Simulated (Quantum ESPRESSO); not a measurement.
# SiC (Moissanite 3C): zone-centre phonons

Aim: the zone-centre modes of SiC (Moissanite 3C).

Program: Quantum ESPRESSO 7.5. Level of theory: DFT LDA, scalar-relativistic, plane waves, PseudoDojo norm-conserving pseudopotentials. Results are calculated unless marked as measured.

**What experiment says.**

“On melting of silicon carbide under pressure” (2012, arxiv:1210.3244) quotes from earlier work for SiC, 3C polytype (zincblende) (single crystals from silicon oxide and carbon black reaction at 2800 K, annealed in air): lattice constant a (a of cubic 3C-SiC starting crystals) 4.357 Å [Starting-material characterisation; no method, uncertainty or temperature given].

For SiC, 3C (beta, cubic zinc blende) (literature average; scatter up to 0.2), “Infrared properties of SiC particles” (1999, arxiv:astro-ph/9903031) quotes earlier work: ε∞ (high-frequency dielectric constant) 6.49 [average of published experimental values; polytype label garbled in the row, 3C inferred …].

For SiC, zincblende 3C (polycrystalline, some 6H present) (un-implanted polycrystalline wafer, mainly 3C with some 6H), “The effects of helium, strontium, and silver triple ions implanted into SiC” (2023, pmc:10585298) gives, by Raman spectroscopy, 532 nm: Raman mode (TO, upper component of the split transverse peak) about 794.3 cm⁻¹ [polycrystalline mixed 3C/6H wafer; TO peak is split, unlike ideal 3C].

For SiC, 3C (zinc blende) (high-purity CVD 3C-SiC wafer, 292 K), “Optical properties of silicon carbide for astrophysical applications I. New laboratory infrared reflectance spectra and optical constants” (2008, arxiv:0803.1210) gives, by FTIR reflectance, classical dispersion analysis: infrared mode (TO at Gamma) about 797.5 cm⁻¹ [TO position from reflectance band and dispersion fit; imperfect surface polish].

Most raw output is cut from this account.

## (1) Set-up

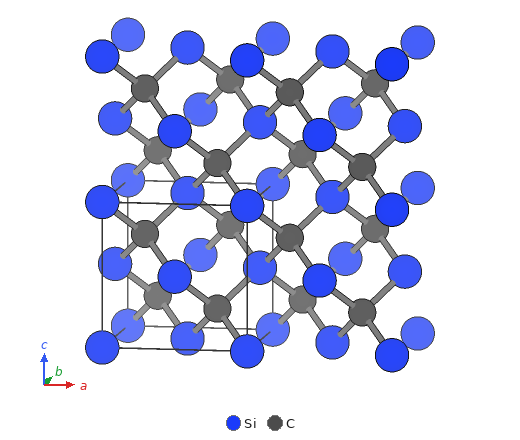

The cell as given, slightly off an axis (silicon blue, carbon dark grey). 2×1×2 cells are drawn. This picture shows the conventional cell, with its axes. Bonds to atoms that aren't drawn are left out. Some periodic images of atoms are drawn too.

## (2) A first look

Before anything dear is run, a loose run with smearing shows whether this is a metal and how far the cell is from rest.

Input file probe.in:

```
 &control
    calculation='scf',
    prefix='x',
    outdir='./tmp',
    pseudo_dir='./pseudo',
    tprnfor=.true.,
    tstress=.true.,
    verbosity='high',
 /
 &system
    ibrav=0,
    nat=2,
    ntyp=2,
    ecutwfc=90.0,
    occupations='smearing',
    smearing='gaussian',
    degauss=0.01,
 /
 &electrons
    conv_thr=1.0d-07,
    mixing_beta=0.7,
    electron_maxstep=100,
 /
ATOMIC_SPECIES
 Si     28.0850  Si.upf
 C      12.0110  C.upf
CELL_PARAMETERS angstrom
    -2.179000000    0.000000000    2.179000000
     0.000000000    2.179000000    2.179000000
    -2.179000000    2.179000000    0.000000000
ATOMIC_POSITIONS crystal
 Si     0.000000000   0.000000000   0.000000000
 C      0.250000000   0.250000000   0.250000000
K_POINTS automatic
 8 8 8 0 0 0
```

Launch:

```sh
$ OMP_NUM_THREADS=1 mpirun -n 4 pw.x -nk 4 -in probe.in > probe.out
```

Run time: 2.8 s. Hardware: 4 MPI ranks of Arm Neoverse V1, shared host.

Read from the output:

- volume per atom: 10.35 Å³
- pressure: -4.887 GPa
- gap on the k-mesh: 1.328 eV

A gap of 1.3 eV opens on this mesh, so the crystal is taken as an insulator; the start stands at -4.9 GPa.

## (3) Relaxing the cell and atoms

The relaxation runs at a cutoff a fifth above that of the response, since stress converges more slowly with the basis than frequencies do. Forces and stress are brought to rest with tight thresholds.

Input file relax.in:

```
 &control
    calculation='vc-relax',
    prefix='x',
    outdir='./tmp',
    pseudo_dir='./pseudo',
    tprnfor=.true.,
    tstress=.true.,
    forc_conv_thr=2.0d-05,
    etot_conv_thr=1.0d-07,
    nstep=40,
 /
 &system
    ibrav=0,
    nat=2,
    ntyp=2,
    ecutwfc=108,
    occupations='fixed',
    nbnd=6,
 /
 &electrons
    conv_thr=1.0d-11,
    mixing_beta=0.7,
    electron_maxstep=100,
 /
 &ions
 /
 &cell
    press_conv_thr=0.2,
 /
ATOMIC_SPECIES
 Si     28.0850  Si.upf
 C      12.0110  C.upf
CELL_PARAMETERS angstrom
    -2.179000000    0.000000000    2.179000000
     0.000000000    2.179000000    2.179000000
    -2.179000000    2.179000000    0.000000000
ATOMIC_POSITIONS crystal
 Si     0.000000000   0.000000000   0.000000000
 C      0.250000000   0.250000000   0.250000000
K_POINTS automatic
 10 10 10 0 0 0
```

Launch:

```sh
$ OMP_NUM_THREADS=1 mpirun -n 4 pw.x -nk 4 -in relax.in > relax.out
```

It took 24 s on 4 MPI ranks.

Relaxation path:

```tsv
step	energy less that of the first step (eV)	largest force (eV/Å)	pressure (GPa)	volume (Å³)
1	0.0000	0.0000	-4.90	20.69
2	-0.0070	0.0000	0.61	20.18
3	-0.0071	0.0000	-0.02	20.23
4	-0.0071	0.0000	0.00	20.23
5	-0.0071	0.0000	0.00	20.23
```

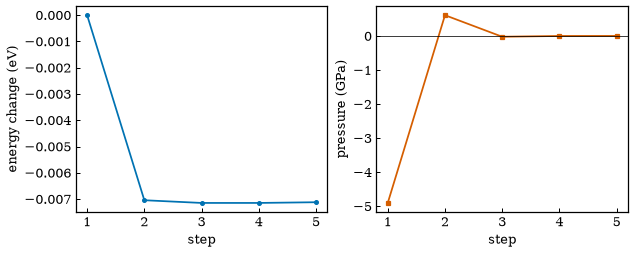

Energy and pressure along the relaxation.

```tsv
conventional cell, symmetrised	before	after	change
a (Å)	4.358	4.326	-0.7 %
b (Å)	4.358	4.326	-0.7 %
c (Å)	4.358	4.326	-0.7 %
volume (Å³/atom)	10.35	10.12	-2.2 %
```

Final coordinates:

```
CELL_PARAMETERS angstrom
-2.16277 0.00000 2.16277
0.00000 2.16277 2.16277
-2.16277 2.16277 0.00000
ATOMIC_POSITIONS crystal
Si 0.00000 0.00000 0.00000
C 0.25000 0.25000 0.25000
```

The last row of the table of steps is pw.x's closing run on a basis chosen anew for the final cell, so its energy can jump.

Numbers from this step:

| Quantity | Value |
| --- | --- |
| volume per atom | 10.12 Å³ |
| pressure | 0.004 GPa |
| gap on the k-mesh | 1.311 eV |

The volume changes by -2.2 % from the cell with which this run began.

## (4) Ground state

Perturbation theory inherits every error of the wavefunctions, so the threshold is set near the limit of the arithmetic. With a gap, occupations are fixed, which also allows the response to an electric field.

Input file scf.in:

```
 &control
    calculation='scf',
    prefix='x',
    outdir='./tmp',
    pseudo_dir='./pseudo',
    tprnfor=.true.,
    tstress=.true.,
 /
 &system
    ibrav=0,
    nat=2,
    ntyp=2,
    ecutwfc=90.0,
    occupations='fixed',
    nbnd=6,
 /
 &electrons
    conv_thr=1.0d-12,
    mixing_beta=0.7,
    electron_maxstep=100,
 /
ATOMIC_SPECIES
 Si     28.0850  Si.upf
 C      12.0110  C.upf
CELL_PARAMETERS angstrom
    -2.162766515    0.000000000    2.162766515
     0.000000000    2.162766515    2.162766515
    -2.162766515    2.162766515    0.000000000
ATOMIC_POSITIONS crystal
 Si     0.000000000   0.000000000   0.000000000
 C      0.250000000   0.250000000   0.250000000
K_POINTS automatic
 12 12 12 0 0 0
```

Launch:

```sh
$ OMP_NUM_THREADS=1 mpirun -n 4 pw.x -nk 4 -in scf.in > scf.out
```

Run time: 9 s. Hardware: 4 MPI ranks; 35 s of CPU time.

This step gave:

| Property | Result |
| --- | --- |
| pressure | 0.006000 GPa |

The cell stands at 0.0060 GPa, close enough for phonons.

## (5) Linear response at Γ

At q = 0 one unit cell holds all displacements; symmetry groups them into irreducible representations that are solved one by one. The response to a field gives ε∞ and the Born charges, which polar modes need.

Input file ph.in:

```
phonons
 &inputph
    prefix='x',
    outdir='./tmp',
    fildyn='g.dyn',
    tr2_ph=1.0d-18,
    epsil=.true.,
 /
0.000000000000 0.000000000000 0.000000000000
```

Launch:

```sh
$ OMP_NUM_THREADS=1 mpirun -n 4 ph.x -nk 4 -in ph.in > ph.out
```

Run time: 62 s. Hardware: 4 MPI ranks; 4.1 min of CPU time.

Read from the output:

* miss of the charge sum rule: 0.001520 e
* largest acoustic frequency at the zone centre before the sum rule: -0.95 cm⁻¹
* highest optical zone-centre mode (no LO-TO term): 798.1 cm⁻¹
* lowest optical zone-centre mode: 798.1 cm⁻¹
* mean high-frequency dielectric constant: 6.879
* largest Born charge in size (third of the trace): 2.724 e

Born charge (rows field, columns displacement), before the sum rule (e), principal values of the symmetric part by kind of site:

```tsv
atom	atoms with these values	low	middle	high	mean
Si1	1	2.72	2.72	2.72	2.72
C2	1	-2.72	-2.72	-2.72	-2.72
```

In full for C2:

```
-2.72  0.00  0.00
 0.00 -2.72  0.00
 0.00  0.00 -2.72
```

High-frequency dielectric tensor:

```
6.88 0.00 0.00
0.00 6.88 0.00
0.00 0.00 6.88
```

The acoustic modes at Γ come out as far as 0.9 cm⁻¹ from zero, where they should vanish, a small numerical error; the Born charges miss their sum rule by 0.0015 e, which is good.

## (6) Zone-centre analysis

A rigid shift of the crystal must cost nothing, but grids and finite bases break this; the acoustic sum rule is imposed before the matrix is diagonalised again. With Born charges the intensities follow, and the static dielectric tensor.

Input file dynmat.in:

```
 &input
    fildyn='g.dyn',
    asr='simple',
    fileig='dynmat.eig',
    lperm=.true.,
 /
```

Launch:

```sh
$ dynmat.x -in dynmat.in > dynmat.out
```

Run time: 0.45 s. Hardware: 1 thread.

Numbers from this step:

```
mean static dielectric constant : 10.24
```

Unit eigenvectors of the mass-weighted matrix after the sum rule; no LO-TO term. The modes at Γ (shares of kinetic energy by element, %):

```tsv
mode	frequency (cm⁻¹)	symmetry	Si %	C %
1	0.0	acoustic	70	30
2	0.0	acoustic	70	30
3	0.0	acoustic	70	30
4	798.1	T2	30	70
5	798.1	T2	30	70
6	798.1	T2	30	70
```

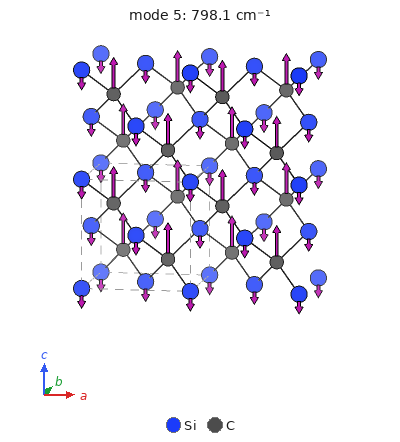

Displacement patterns of mode 5 at Γ; arrows are exaggerated. Bonds to atoms that aren't drawn are left out. 2×1×2 conventional cells are drawn. Some periodic images of atoms are drawn too.

Degenerate modes summed, no LO-TO term. Infrared lines, with heights relative to the strongest:

```tsv
position (cm⁻¹)	lines merged	label	IR intensity, relative
798	3	T2	100
```

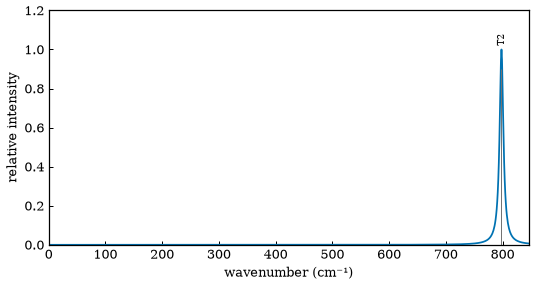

The infrared spectrum, broadened with Lorentzians of width 8 cm⁻¹; bars mark the lines.

Static dielectric tensor (ions relaxed, fixed cell):

```
10.24  0.00  0.00
 0.00 10.24  0.00
 0.00  0.00 10.24
```

The rule moves no optical mode by more than 0.1 cm⁻¹.

## (7) Modes along a direction of q (1 0 0)

A longitudinal polar mode sets up a macroscopic field that stiffens it; the term hangs on the direction from which q goes to zero.

Input file dynmat.in:

```
 &input
    fildyn='g.dyn',
    asr='simple',
    fileig='dynmat.eig',
    q(1)=1.0,
    q(2)=0.0,
    q(3)=0.0,
 /
```

Launch:

```sh
$ dynmat.x -in dynmat.in > dynmat.out
```

Wall time 0.45 s (1 thread).

This step gave:

- highest mode moved by the LO-TO term: 973.9 cm⁻¹

Zone-centre frequencies as printed; negative means imaginary. Modes:

```tsv
mode	frequency (cm⁻¹)
1	0
2	0
3	0
4	798.1
5	798.1
6	973.9
```

The field moves one mode, from 798 to 974 cm⁻¹; the others stay.

## (8) Summary of results

- space group after relaxation: F-43m
- volume per atom: 10.1 Å³
- gap on the k-mesh: 1.31 eV
- highest optical zone-centre mode (no LO-TO term): 798.1 cm⁻¹
- highest mode moved by the LO-TO term: 973.9 cm⁻¹
- mean high-frequency dielectric constant: 6.88
- largest Born charge in size (third of the trace): 2.72 e
- mean static dielectric constant: 10.2
- imaginary optical modes at the zone centre (no q mesh in this session): none

What this shows: At the LDA level the optical modes of SiC (Moissanite 3C) at the zone centre (no LO-TO term) lie at 798 cm⁻¹. Along the directions run, the highest mode that the macroscopic field moves lies at 974 cm⁻¹. Lattice motion raises the mean dielectric constant from 6.879 to 10.24. The Lyddane-Sachs-Teller relation holds: (ωLO/ωTO)² is 1.49 and ε₀/ε∞ is 1.49. These are harmonic frequencies at zero temperature: anharmonic shifts and linewidths and thermal expansion are left out.

Comparison with the measured values:

```
                                       quantity  measured  LDA PseudoDojo norm-conserving, Quantum ESPRESSO
                         lattice constant a (Å)     4.357                                    4.326 (-0.7 %)
                        ε∞ (mean of the tensor)      6.49                                     6.88 (+6.0 %)
Raman mode, TO, upper component of the … (cm⁻¹)     794.3                                      798 (+0.5 %)
              infrared mode, TO at Gamma (cm⁻¹)     797.5                                      798 (+0.1 %)
```

Measured values from arxiv:1210.3244 (2012), arxiv:astro-ph/9903031 (1999), pmc:10585298 (2023) and arxiv:0803.1210 (2008).

**Verdict.** The lattice constant a is off by -0.7 %: fair agreement. The ε∞ is off by +6.0 %: good agreement. The Raman mode is off by +0.5 %: good agreement. The infrared mode is off by +0.1 %: good agreement. The grades are ours: good and fair within 0.7 and 1.5 % for the lattice constant a, 7 and 18 % for the ε∞, 3 and 7 % for the Raman mode and 3 and 7 % for the infrared mode. For lattice constants, Raman mode and infrared mode the calculation has a static lattice, without zero-point motion or thermal expansion (measured at up to 292 K).

[Host names and launcher messages were left out of these logs when they were recorded.]

[Logs are printed without paths, hosts, clocks, repeated set-up lines and the standing remarks that a program may print on its own settings, such as how far it seeks lower states.]

[Hosts, paths, dates, database ids (printed as entryN), source tags and the programs' standing remarks are cut or masked in the printed files.]
